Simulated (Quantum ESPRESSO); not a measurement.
System: AlAs, space group F-43m.

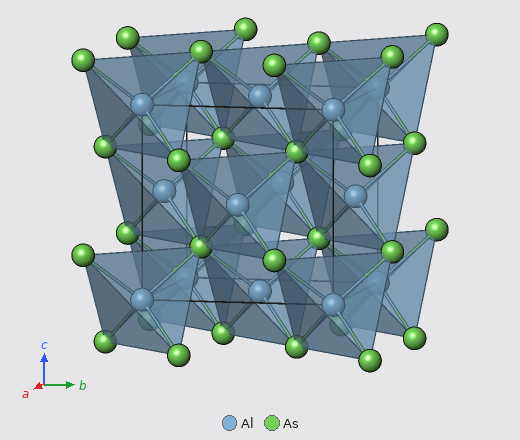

The structure (aluminium light blue, arsenic green). Some periodic images of atoms are drawn too.

Symmetry: F-43m, No. 216, cubic system. The conventional cell has a = 5.692 Å, b = 5.692 Å, c = 5.692 Å, α = 90.00°, β = 90.00°, γ = 90.00°. Nearest to Al lie 4 As at 2.46 Å. As has 4 Al at 2.46 Å nearest. Farther neighbours are not listed.

```
Al As
1.0
     0.00000    2.84588    2.84588
     2.84588    0.00000    2.84588
     2.84588    2.84588    0.00000
Al As
1 1
Direct
  0.00000 0.00000 0.00000
  0.25000 0.25000 0.25000
```

Level of theory: DFT LDA, scalar-relativistic, plane waves, GBRV ultrasoft pseudopotentials, in Quantum ESPRESSO 7.5. Settings: cutoff 40 Ry, 8×8×8 k-mesh, fixed occupations, response threshold 1.00e-18, field response on, q point (0, 0, 0).

Predict the Born charge (rows field, columns displacement), before the sum rule.

Neutrality makes the Born charges add up to zero, which they do to 0.09 e. The most electronegative element, As, alone carries negative charge. Mean Born charge (rows field, columns displacement), before the sum rule: Al1 2.14, As2 -2.22 e.

Born charge (rows field, columns displacement), before the sum rule (e), principal values of the symmetric part by kind of site:

```csv
atom,atoms with these values,low,middle,high,mean
Al1,1,2.14,2.14,2.14,2.14
As2,1,-2.22,-2.22,-2.22,-2.22
```

In full for Al1:

```
2.14 0.00 0.00
0.00 2.14 0.00
0.00 0.00 2.14
```

Measured cost of this study's runs, whether or not they are used above (LDA, AlAs, cutoff 40 Ry), on shared hosts:

| program | run | atoms | k-mesh | supercell | hardware | runs | wall time |
| --- | --- | --- | --- | --- | --- | --- | --- |
| Quantum ESPRESSO's pw.x | SCF | 2 | 6×6×6 | – | 4 MPI ranks of Arm Neoverse V2 | 1 | 1.6 s |
| Quantum ESPRESSO's pw.x | cell relaxation | 2 | 8×8×8 | – | 4 MPI ranks of Arm Neoverse V2 | 1 | 7.9 s |
| Quantum ESPRESSO's pw.x | SCF | 2 | 8×8×8 | – | 4 MPI ranks of Arm Neoverse V2 | 6 | 2.3 to 2.7 s each |
| Quantum ESPRESSO's ph.x | phonons by linear response | 2 | 8×8×8 | – | 4 MPI ranks of Arm Neoverse V2 | 6 | 21 to 24 s each |
| Quantum ESPRESSO's pw.x | SCF | 54 in the unit cell | 2×2×2 | 3×3×3 | 2 MPI ranks of Arm Neoverse V2 | 7 | 20 to 24 min each |

Each time is that of one step. Some steps read the files of earlier runs, which need not all be listed here.

[Logs are printed without paths, hosts, clocks, repeated set-up lines and the standing remarks that a program may print on its own settings, such as how far it seeks lower states.]

[Hosts, paths, dates, database ids (printed as entryN), source tags and the programs' standing remarks are cut or masked in the printed files.]

[A step with changed settings may run another functional than the one named; its input shows which.]
